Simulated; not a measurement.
# Neighbours in KBiF₆, shell by shell

KBiF₆ (space group Ia3̄, No. 206); a = 10.437 Å. This is the relaxed structure, by PBEsol.

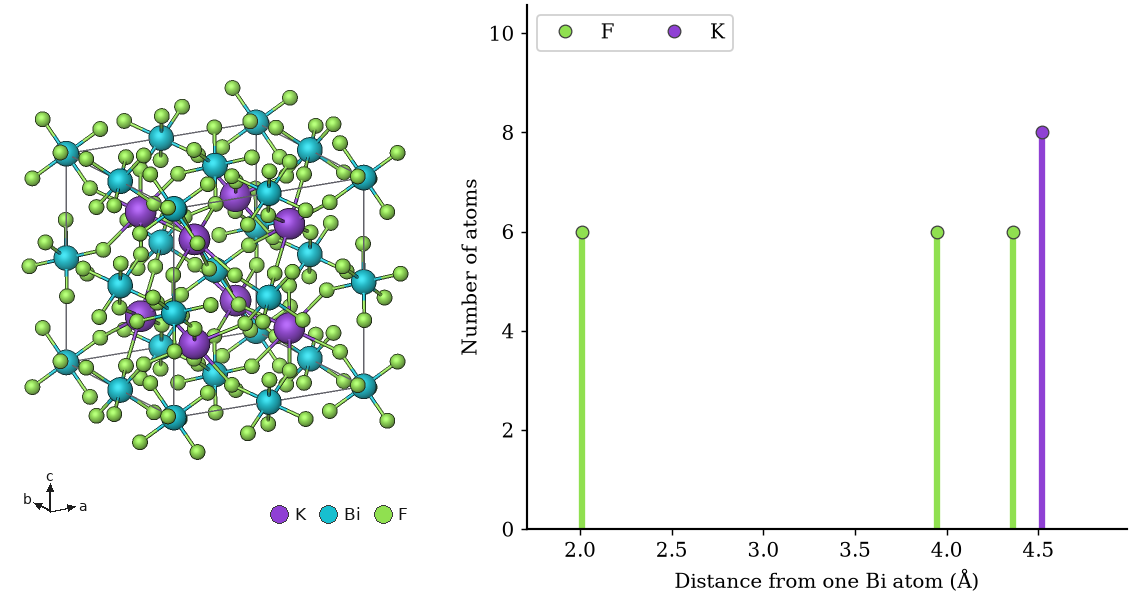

Counting outward from one Bi, the atoms come in shells: 6 F at 2.01 Å, 6 F at 3.94 Å, 6 F at 4.36 Å and 8 K at 4.52 Å. These are the distances at which a pair distribution function of the crystal peaks.

```
distance (Å)  element  atoms
       2.013        F      6
       3.945        F      6
       4.360        F      6
       4.519        K      8
```

The structure is taken as given: this run doesn't tell whether it is the form that the compound takes at room conditions.

Cost of the run (cell relaxation, PBEsol, KBiF6, 32 atoms, k-mesh 4×4×4, cutoff 420 eV): 45 s of wall time on 4 threads of Intel Xeon 6975P-C (Granite Rapids), shared host.
